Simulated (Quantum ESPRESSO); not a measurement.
# Atoms in In₂CdTe₄

In₂CdTe₄ in the tetragonal space group I4̄, a = 6.114 Å and c = 12.193 Å. This is the relaxed structure, by PBEsol with D3(BJ) dispersion in Quantum ESPRESSO.

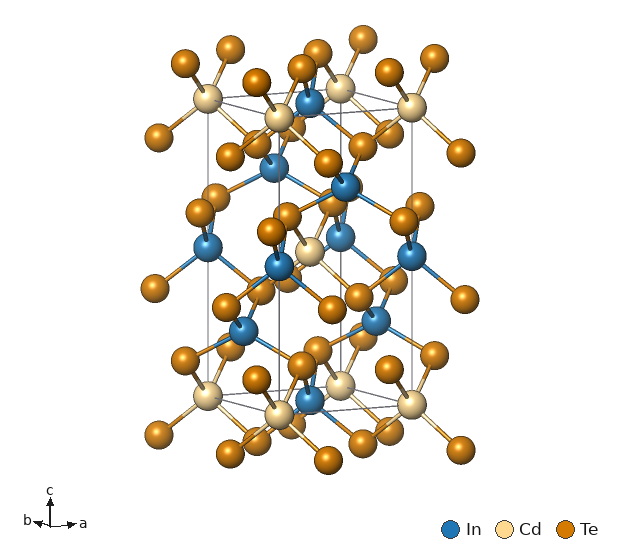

The frame is the conventional cell. Atoms beyond the cell are drawn where they complete the neighbours of those inside.

**By how many Te atoms is Cd surrounded, and in which shape?** Four Te, at the corners of a tetrahedron, 2.79 Å away.

**And seen from Te: to which atoms is it bound?** To one Cd and two In.

Run time: 8.9 min on 4 MPI ranks of Arm Neoverse V2, shared host (Quantum ESPRESSO's pw.x, cell relaxation, PBEsol+D3(BJ), CdIn2Te4, 7 atoms, k-mesh 4×4×4, cutoff 612.3 eV).

[This study's Quantum ESPRESSO runs used version 7.5.]
